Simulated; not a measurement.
**Li2VPO4F: paramagnetic NMR shifts**

Wanted: contact shifts and dipolar anisotropies of 7Li, 31P and 19F in paramagnetic Li2VPO4F at 320 K.

Main program and level: unnamed code; DFT, PBEsol+U, plane-wave PAW, default files (PAW set soft_2), collinear spin, scalar-relativistic.

### 1. Starting point

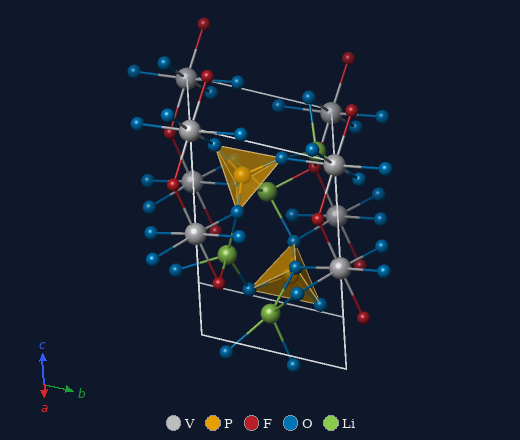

The cell as given, slightly off an axis (vanadium light grey, phosphorus orange, fluorine red, oxygen blue, lithium green). Some periodic images of atoms are drawn too.

The cell is a computed entry of the Materials Project; it need not be the form that is stable at ambient conditions. The atoms were relaxed beforehand at this level of theory at fixed cell, with all moments parallel.

### 2. All moments parallel

The hyperfine field is read from the state with all V moments parallel, which stands for the saturated paramagnet. A Hubbard U holds the open shell closer to the ion than the plain functional does, which changes how much spin reaches the ligands.

The input, input.yaml:

```yaml
crystal:
  lattice:
    - [5.423304, 0.0, 0.0]
    - [-0.49994, 5.415408, 0.0]
    - [-2.147673, -2.377508, 6.723831]
  atoms:
    - { symbol: V, position: [-0.001500737, -0.0020957043, 0.4862428327], spin: 3.0 }
    - { symbol: V, position: [1.0020603924, -0.0016510258, 0.9843892259], spin: 3.0 }
    - { symbol: P, position: [0.3593033991, 0.6454355942, 0.2304832656] }
    - { symbol: P, position: [0.634167596, 0.3490433294, 0.7349303726] }
    - { symbol: F, position: [0.1198378367, 0.8609566185, 0.7306062907] }
    - { symbol: F, position: [0.8759807514, 0.1419397381, 0.239831409] }
    - { symbol: O, position: [0.2892526404, 0.3540709876, 0.0978517842] }
    - { symbol: O, position: [0.3420218296, 0.3028955374, 0.6081129807] }
    - { symbol: O, position: [0.7198290379, 0.6340924769, 0.8870821189] }
    - { symbol: O, position: [0.6814676808, 0.1664751792, 0.8633232024] }
    - { symbol: O, position: [0.3313667651, 0.8473469278, 0.1171389729] }
    - { symbol: O, position: [0.6546276554, 0.6874557068, 0.3522764687] }
    - { symbol: O, position: [0.7959270706, 0.2998231775, 0.5904043084] }
    - { symbol: O, position: [0.1688412063, 0.6864828308, 0.3535499102] }
    - { symbol: Li, position: [0.5428373333, 0.2126851452, 0.3061098666] }
    - { symbol: Li, position: [0.0827671042, 0.518816542, 0.545757629] }
    - { symbol: Li, position: [0.8029180375, 0.4916375291, 0.1339485335] }
    - { symbol: Li, position: [0.4666624003, 0.8767064097, 0.8965498278] }
magnetization:
  spin_polarized: true
kpoints:
  mp_grid: { grid: [4, 4, 3] }
scf:
  lower_state_search: "off"
  occupations: { method: fermi_dirac, width: 0.02 }
hamiltonian:
  xc: pbesol
  hubbard: [{ species: V, l: d, u_eff: 3.25 }]
output:
  efg:
    contact_densities: true
    quadrupole_moments_barn: { V: -0.052, O: -0.02558, Li: -0.0401 }
  forces: false
  write_density: true
  write_potential: true
  elf: true
  volumetric_format: npy
```

Command:

```
> dft run input.yaml --threads 4 --pin off --max-ram 16384MiB --backend cpu --events-out ev --progress --plain --runs-dir out
```

Numbers of over 12 decimals in the logs are rounded to 6 here.

Output:

```text
[a pick of lines, long numbers rounded; other set-up, energy and force rows are left out]
Functional definition: PBEsol
Crystal: 18 atoms, lattice volume = 197.475 Å³
Basis set: ecut = 420 eV, 3861 PW (Γ)
Symmetry: 1 space group operations
Magnetic group: BNS 1.1 (UNI 1), of the structure as read, at distance tolerance 5.8e-5 Å
k-points: 26 of 48 (time reversal used)
Functional: x = pbesol(κ = 0.804, μ = 0.123457), c = pbesol(β = 0.046)
SCF iter   1: F=—  HF=-14183.520650 eV  |F-HF|=—  |Δ(HF+E_count)|=         —  Δρ=2.02e-1 (↑2.02e-1 ↓9.81e-2)  dr2=2.07e2  dr2_m=5.73e0  M=6.439 μB ∫|m|=9.591 μB  β_m=0.30  ethr=3.10e-3  ⟨swp⟩=6.8  Hψ=17340  notcnv=0  defer=96
preconditioner: auto → Kerker (q_TF=auto, 2.475 Å⁻¹)  [metal: Δε(μ)=0.007 eV  Ē_g=13.747 eV  σ=0.020 eV  W_gap=0.09  n_scr=46 (ndim 8)  ℏωp=24.5 eV  f_vac=0.004  D(μ)=6.66/eV (n_scr^D=46)]
SCF iter   2: F=—  HF=-14163.694801 eV  |F-HF|=—  |Δ(HF+E_count)|=    1.98e1  Δρ=4.93e-2 (↑4.93e-2 ↓3.54e-2)  dr2=1.12e1  dr2_m=5.60e-1  M=6.000 μB ∫|m|=6.755 μB  β_m=0.30  ethr=3.10e-3  ⟨swp⟩=4.1  Hψ=9984  notcnv=0  defer=656
preconditioner: auto → Resta (q_TF=auto, 2.475 Å⁻¹)  ε∞=3.8  [insulator: Δε(μ)=0.917 eV  Ē_g=14.177 eV  σ=0.020 eV  W_gap=1.00  n_scr=46 (ndim 8)  ℏωp=23.9 eV  f_vac=0.003  D(μ)=0.00/eV (n_scr^D=0)  ε∞_Penn≈3.8]
SCF iter   3: F=—  HF=-14162.981714 eV  |F-HF|=—  |Δ(HF+E_count)|=   7.13e-1  Δρ=3.22e-2 (↑3.22e-2 ↓2.08e-2)  dr2=4.02e0  dr2_m=3.46e-1  M=6.000 μB ∫|m|=6.565 μB  β_m=0.30  ethr=3.10e-3  ⟨swp⟩=2.5  Hψ=7257  notcnv=0  defer=717
SCF iter   4: F=—  HF=-14162.935059 eV  |F-HF|=—  |Δ(HF+E_count)|=   4.67e-2  Δρ=1.71e-2 (↑1.71e-2 ↓1.32e-2)  dr2=5.89e-1  dr2_m=2.24e-1  M=6.000 μB ∫|m|=6.429 μB  β_m=0.30  ethr=3.10e-3  ⟨swp⟩=3.3  Hψ=7172  notcnv=0  defer=735
SCF iter   5: F=—  HF=-14163.378068 eV  |F-HF|=—  |Δ(HF+E_count)|=   4.43e-1  Δρ=1.33e-2 (↑1.33e-2 ↓8.64e-3)  dr2=2.93e-1  dr2_m=1.36e-1  M=6.000 μB ∫|m|=6.359 μB  β_m=0.65  ethr=5.35e-4  ⟨swp⟩=3.2  Hψ=4635  notcnv=0  defer=745
SCF iter   6: F=—  HF=-14163.985930 eV  |F-HF|=—  |Δ(HF+E_count)|=   6.08e-1  Δρ=4.30e-3 (↑3.48e-3 ↓4.30e-3)  dr2=7.25e-2  dr2_m=1.31e-3  M=6.000 μB ∫|m|=6.236 μB  β_m=0.59  ethr=2.66e-4  ⟨swp⟩=4.7  Hψ=7180  notcnv=0  defer=742
SCF iter   7: F=—  HF=-14163.975403 eV  |F-HF|=—  |Δ(HF+E_count)|=   1.05e-2  Δρ=8.84e-4 (↑8.84e-4 ↓7.60e-4)  dr2=5.85e-3  dr2_m=3.17e-4  M=6.000 μB ∫|m|=6.215 μB  β_m=0.79  ethr=6.59e-5  ⟨swp⟩=4.1  Hψ=7136  notcnv=0  defer=725
SCF iter   8: F=—  HF=-14163.980834 eV  |F-HF|=—  |Δ(HF+E_count)|=   5.43e-3  Δρ=3.90e-4 (↑3.74e-4 ↓3.90e-4)  dr2=1.25e-3  dr2_m=2.28e-5  M=6.000 μB ∫|m|=6.208 μB  β_m=0.85  ethr=5.32e-6  ⟨swp⟩=3.4  Hψ=6191  notcnv=0  defer=705
SCF iter   9: F=—  HF=-14163.981856 eV  |F-HF|=—  |Δ(HF+E_count)|=   1.02e-3  Δρ=2.78e-4 (↑2.78e-4 ↓2.56e-4)  dr2=3.88e-4  dr2_m=7.27e-6  M=6.000 μB ∫|m|=6.206 μB  β_m=0.75  ethr=1.13e-6  ⟨swp⟩=2.4  Hψ=5877  notcnv=0  defer=705
SCF iter  10: F=—  HF=-14163.981920 eV  |F-HF|=—  |Δ(HF+E_count)|=   6.40e-5  Δρ=6.94e-5 (↑6.94e-5 ↓4.17e-5)  dr2=1.41e-5  dr2_m=2.19e-6  M=6.000 μB ∫|m|=6.205 μB  β_m=0.87  ethr=3.53e-7  ⟨swp⟩=2.4  Hψ=5652  notcnv=0  defer=705
SCF iter  11: F=—  HF=-14163.982010 eV  |F-HF|=—  |Δ(HF+E_count)|=   9.00e-5  Δρ=4.18e-5 (↑4.18e-5 ↓2.59e-5)  dr2=4.52e-6  dr2_m=4.27e-7  M=6.000 μB ∫|m|=6.206 μB  β_m=0.94  ethr=1.28e-8  ⟨swp⟩=2.9  Hψ=6790  notcnv=0  defer=705
SCF iter  12: F=—  HF=-14163.982015 eV  |F-HF|=—  |Δ(HF+E_count)|=   4.72e-6  Δρ=3.07e-5 (↑3.07e-5 ↓2.24e-5)  dr2=2.60e-6  dr2_m=1.76e-7  M=6.000 μB ∫|m|=6.206 μB  β_m=0.90  ethr=4.11e-9  ⟨swp⟩=2.1  Hψ=6019  notcnv=0  defer=705
SCF iter  13: F=—  HF=-14163.982017 eV  |F-HF|=—  |Δ(HF+E_count)|=   1.54e-6  Δρ=1.17e-5 (↑1.17e-5 ↓6.66e-6)  dr2=2.96e-7  dr2_m=4.82e-8  M=6.000 μB ∫|m|=6.206 μB  β_m=0.95  ethr=2.36e-9  ⟨swp⟩=2.3  Hψ=5816  notcnv=0  defer=705
SCF iter  14: F=—  HF=-14163.982017 eV  |F-HF|=—  |Δ(HF+E_count)|=   6.41e-7  Δρ=7.90e-6 (↑7.90e-6 ↓5.07e-6)  dr2=1.65e-7  dr2_m=1.89e-8  M=6.000 μB ∫|m|=6.206 μB  β_m=0.98  ethr=9.09e-11  ⟨swp⟩=14.8  Hψ=20423  notcnv=0
iter 15 met the thresholds in force, and the SCF goes on: an eigenvalue changes by 0.19 meV, over its tolerance of 0.07 meV (output.eigenvalues, Limitations)
SCF iter  15: F=-14163.982018 eV  HF=-14163.982018 eV  |F-HF|=7.74e-9  |Δ(HF+E_count)|=   2.99e-7  Δρ=3.26e-6 (↑3.26e-6 ↓2.07e-6)  dr2=3.68e-8  dr2_m=2.43e-9  M=6.000 μB ∫|m|=6.206 μB  β_m=0.99  ethr=9.09e-11  ⟨swp⟩=3.6  Hψ=9416  notcnv=0
SCF iter  16: F=-14163.982018 eV  HF=-14163.982018 eV  |F-HF|=1.19e-8  |Δ(HF+E_count)|=   3.35e-8  Δρ=1.88e-6 (↑1.88e-6 ↓1.73e-6)  dr2=1.62e-8  dr2_m=2.98e-10  M=6.000 μB ∫|m|=6.206 μB  ethr=3.34e-11  ⟨swp⟩=1.8  Hψ=10919  notcnv=0
SCF 1 converged in 16 iterations: F = -14163.982018 eV  dr2 = 1.62e-8
SCF converged after 16 iterations
an eigenvalue changed by more than its tolerance at an iteration that met the thresholds in force, so the SCF went on 1 time: the last check found none over its tolerance
Magnetization: 6.0000 μB (58.0000 up, 52.0000 down)
Absolute magnetization: 6.2085 μB (∫|ρ↑−ρ↓|, with the PAW one-centre terms)
Per-site moments (μB) at R_I (Å): [(2.256850, 0.874034), (2.259265, 0.875069), (0.00444927, 0.637953), (0.00413068, 0.637867), (0.00661436, 0.787094), (0.00672507, 0.844116), (-0.00253093, 0.637953), (-0.00232345, 0.637867), (-0.00170241, 0.644816), (-0.000708742, 0.642327), (-0.00190144, 0.644136), (-0.00387294, 0.640953), (-0.000907028, 0.641683), (-0.000930452, 0.642516), (0.000911016, 0.844116), (0.00162891, 0.790992), (0.00111663, 0.858137), (0.00131109, 0.787094)]
Free energy (F): -14163.982018 eV
Fermi energy:    7.833484 eV
--- PAW observables at the nuclei: V_zz in 10²¹ V/m², potentials from the cell's mean, atoms counted from 1 ---
  atom   1  V  V_zz =    +2.588727   η = 0.1907   by run symmetry: allowed   C_q = -3.2549 MHz
            electrostatic potential = -2688.095779 V   contact ρ = 65824.022470 e/Å³   contact ρ_s (e/Å³): all electrons -2.662330, valence +1.806426
  atom   2  V  V_zz =    +2.554951   η = 0.6245   by run symmetry: allowed   C_q = -3.2125 MHz
            electrostatic potential = -2688.053661 V   contact ρ = 65823.916787 e/Å³   contact ρ_s (e/Å³): all electrons -2.681025, valence +1.790368
  atom   3  P  V_zz =    +1.227865   η = 0.2093   by run symmetry: allowed
            electrostatic potential = -1488.927038 V   contact ρ = 15949.950591 e/Å³   contact ρ_s (e/Å³): all electrons +0.288682, valence +0.282994
  atom   4  P  V_zz =    +0.638091   η = 0.9273   by run symmetry: allowed
            electrostatic potential = -1488.846503 V   contact ρ = 15949.865831 e/Å³   contact ρ_s (e/Å³): all electrons +0.303430, valence +0.297327
  atom   5  F  V_zz =    -4.989649   η = 0.8205   by run symmetry: allowed
            electrostatic potential = -735.932256 V   contact ρ = 3108.100506 e/Å³   contact ρ_s (e/Å³): all electrons -0.092370, valence -0.081414
  atom   6  F  V_zz =    -5.016053   η = 0.6069   by run symmetry: allowed
            electrostatic potential = -736.039308 V   contact ρ = 3108.710176 e/Å³   contact ρ_s (e/Å³): all electrons -0.064319, valence -0.055506
  atom   7  O  V_zz =    +8.983565   η = 0.1063   by run symmetry: allowed   C_q = -5.5565 MHz
            electrostatic potential = -620.089670 V   contact ρ = 2142.341495 e/Å³   contact ρ_s (e/Å³): all electrons -0.141551, valence -0.140512
  atom   8  O  V_zz =    +9.405124   η = 0.2371   by run symmetry: allowed   C_q = -5.8173 MHz
            electrostatic potential = -620.055104 V   contact ρ = 2141.831016 e/Å³   contact ρ_s (e/Å³): all electrons -0.111483, valence -0.111292
  atom   9  O  V_zz =    +9.413392   η = 0.0520   by run symmetry: allowed   C_q = -5.8224 MHz
            electrostatic potential = -619.897317 V   contact ρ = 2141.801350 e/Å³   contact ρ_s (e/Å³): all electrons -0.101029, valence -0.099697
  atom  10  O  V_zz =    +9.236434   η = 0.1166   by run symmetry: allowed   C_q = -5.7129 MHz
            electrostatic potential = -619.948499 V   contact ρ = 2141.753548 e/Å³   contact ρ_s (e/Å³): all electrons -0.102973, valence -0.099666
  atom  11  O  V_zz =    +8.945222   η = 0.0772   by run symmetry: allowed   C_q = -5.5328 MHz
            electrostatic potential = -619.819719 V   contact ρ = 2141.860397 e/Å³   contact ρ_s (e/Å³): all electrons -0.089526, valence -0.089583
  atom  12  O  V_zz =    +8.843904   η = 0.1164   by run symmetry: allowed   C_q = -5.4701 MHz
            electrostatic potential = -619.985088 V   contact ρ = 2142.337732 e/Å³   contact ρ_s (e/Å³): all electrons -0.117713, valence -0.120783
  atom  13  O  V_zz =    +9.233408   η = 0.1598   by run symmetry: allowed   C_q = -5.7111 MHz
            electrostatic potential = -619.934152 V   contact ρ = 2141.746047 e/Å³   contact ρ_s (e/Å³): all electrons -0.088944, valence -0.086646
  atom  14  O  V_zz =    +9.031504   η = 0.0807   by run symmetry: allowed   C_q = -5.5862 MHz
            electrostatic potential = -619.864038 V   contact ρ = 2141.882126 e/Å³   contact ρ_s (e/Å³): all electrons -0.095549, valence -0.093123
  atom  15  Li V_zz =    -0.173101   η = 0.6348   by run symmetry: allowed   C_q = +0.1678 MHz
            electrostatic potential = -167.620765 V   contact ρ = 92.903140 e/Å³   contact ρ_s (e/Å³): all electrons +0.004320, valence +0.004221
  atom  16  Li V_zz =    +0.140713   η = 0.9288   by run symmetry: allowed   C_q = -0.1364 MHz
            electrostatic potential = -168.093842 V   contact ρ = 92.968795 e/Å³   contact ρ_s (e/Å³): all electrons +0.002269, valence +0.002316
  atom  17  Li V_zz =    -0.139208   η = 0.4365   by run symmetry: allowed   C_q = +0.1350 MHz
            electrostatic potential = -167.563718 V   contact ρ = 92.891587 e/Å³   contact ρ_s (e/Å³): all electrons +0.003875, valence +0.003769
  atom  18  Li V_zz =    +0.189458   η = 0.6068   by run symmetry: allowed   C_q = -0.1837 MHz
            electrostatic potential = -168.108671 V   contact ρ = 92.987978 e/Å³   contact ρ_s (e/Å³): all electrons +0.001818, valence +0.001826
--- Band table (eV; the first three rows and the last of 52) ---
  k-point 0 ↑: bands = ["-57.2382", "-57.2044", "-38.3999", "-38.3511", "-37.9579", "-37.9486", "-31.3300", "-31.3036", "-31.2417", "-31.2137", "-31.2007", "-31.1696", "-17.5257", "-17.2729", "-15.6867", "-15.5330", "-13.2831", "-13.1896", "-13.1739", "-13.0087", "-12.9294", "-12.8562", "-3.6223", "-3.2015", "-1.6213", "-1.0809", "-0.9740", "-0.9153", "-0.4430", "-0.3543", "-0.1522", "0.4611", "0.5647", "0.6673", "0. [...]
  k-point 1 ↑: bands = ["-57.2382", "-57.2044", "-38.3999", "-38.3511", "-37.9580", "-37.9485", "-31.3262", "-31.3064", "-31.2417", "-31.2118", "-31.2031", "-31.1701", "-17.5149", "-17.2812", "-15.6635", "-15.5657", "-13.2564", "-13.1922", "-13.1746", "-13.0119", "-12.9291", "-12.8654", "-3.5767", "-3.3763", "-1.3858", "-1.1301", "-0.8407", "-0.7875", "-0.5783", "-0.4909", "0.0183", "0.2931", "0.4663", "0.6027", "0.7 [...]
  k-point 2 ↑: bands = ["-57.2382", "-57.2043", "-38.3999", "-38.3511", "-37.9577", "-37.9482", "-31.3300", "-31.3034", "-31.2417", "-31.2137", "-31.2007", "-31.1696", "-17.5248", "-17.2707", "-15.6603", "-15.5416", "-13.2833", "-13.2233", "-13.1715", "-13.0337", "-12.9395", "-12.8415", "-3.4402", "-3.1939", "-1.5087", "-1.0756", "-0.8871", "-0.7727", "-0.6744", "-0.4813", "0.0049", "0.3978", "0.4100", "0.6210", "0.7 [...]
  k-point 25 ↓: bands = ["-54.6178", "-54.5849", "-38.3981", "-38.3494", "-37.9550", "-37.9456", "-28.7846", "-28.7695", "-28.6532", "-28.6080", "-28.5760", "-28.5364", "-17.4792", "-17.2481", "-15.5746", "-15.5186", "-13.3151", "-13.2657", "-13.1736", "-13.0772", "-12.9905", "-12.7600", "-2.9186", "-2.6931", "-1.2147", "-1.0594", "-0.9508", "-0.8113", "-0.4428", "-0.1473", "0.2728", "0.3785", "0.6332", "0.6725", "0. [...]
Occupation matrices written to <dir>
```

It took 38 s on 4 threads of Arm Neoverse V2, shared host; peak memory 1.1 GiB; 2.4 min of CPU time.

The cell holds 6.00 μB on 2 V, so S = 1.50. The contact field is B = (2μ₀/3) μB ρ_s, 7.769 T for 1 e/Å³, and A_iso = γB/(2πS) sums over all ions. The valence part leaves out the polarisation of the shells that the files keep in the core (H has none; for Li and Na most or all inner electrons count as valence):

```csv
site,atom,atoms in cell,links to V,field (T),valence part (T),A_iso (MHz)
Li(1),15,1,4 V through links of 90 to 94° (4) and 138 to 140° (2),0.0336,0.0328,0.370
Li(2),16,1,"4 V through links of 72° (1), 81 to 89° (4) and 130 to 133° (2)",0.0176,0.0180,0.194
Li(3),17,1,"4 V through links of 85 to 91° (4), 106° (1) and 148° (1)",0.0301,0.0293,0.332
Li(4),18,1,3 V through links of 83 to 91° (4) and 129° (1),0.0141,0.0142,0.156
P(1),3,1,4 V through links of 132 to 139° (3) and 145° (1),2.24,2.20,25.8
P(2),4,1,4 V through links of 135 to 143° (4),2.36,2.31,27.1
F(1),5,1,bonded to 2 V at 2.12 Å,-0.718,-0.633,-19.2
F(2),6,1,bonded to 2 V at 2.16 Å,-0.500,-0.431,-13.4
O(1),7,1,bonded to 1 V at 2.15 Å,-1.10,-1.09,4.23
O(2),8,1,bonded to 1 V at 2.15 Å,-0.866,-0.865,3.33
O(3),9,1,bonded to 1 V at 2.18 Å,-0.785,-0.775,3.02
O(4),10,1,bonded to 1 V at 2.13 Å,-0.800,-0.774,3.08
O(5),11,1,bonded to 1 V at 2.14 Å,-0.696,-0.696,2.68
O(6),12,1,bonded to 1 V at 2.17 Å,-0.915,-0.938,3.52
O(7),13,1,bonded to 1 V at 2.14 Å,-0.691,-0.673,2.66
O(8),14,1,bonded to 1 V at 2.13 Å,-0.742,-0.724,2.86
```

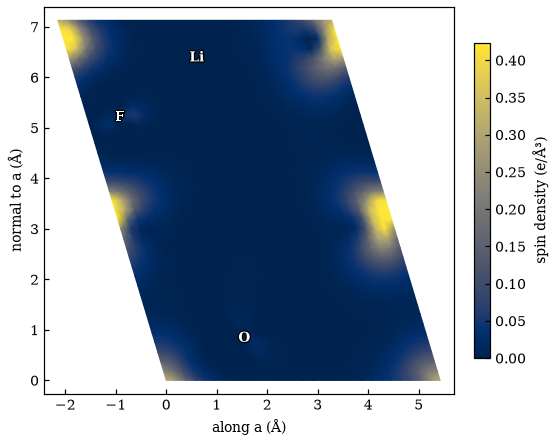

Spin density in the ac plane at fractional y = 0.847, with atoms of F and O and Li within 0.2 Å of it.

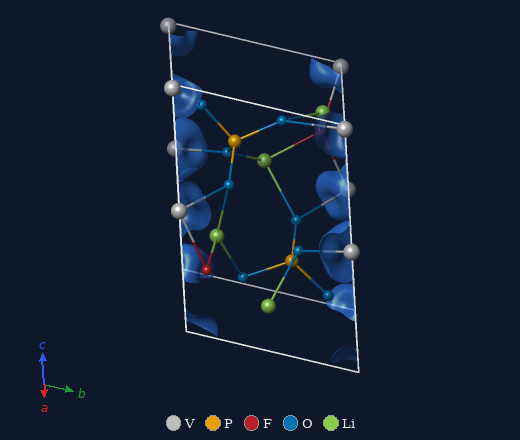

Surface of spin density = 0.21 e/Å³, which holds about 70 % of the integral of its size. Bonds to atoms that aren't drawn are left out.

(Continued in part 2 of 2.)

[Logs are printed without paths, hosts, clocks, repeated set-up lines and the standing remarks that a program may print on its own settings, such as how far it seeks lower states.]

[Hosts, paths, dates, database ids (printed as entryN), source tags and the programs' standing remarks are cut or masked in the printed files.]
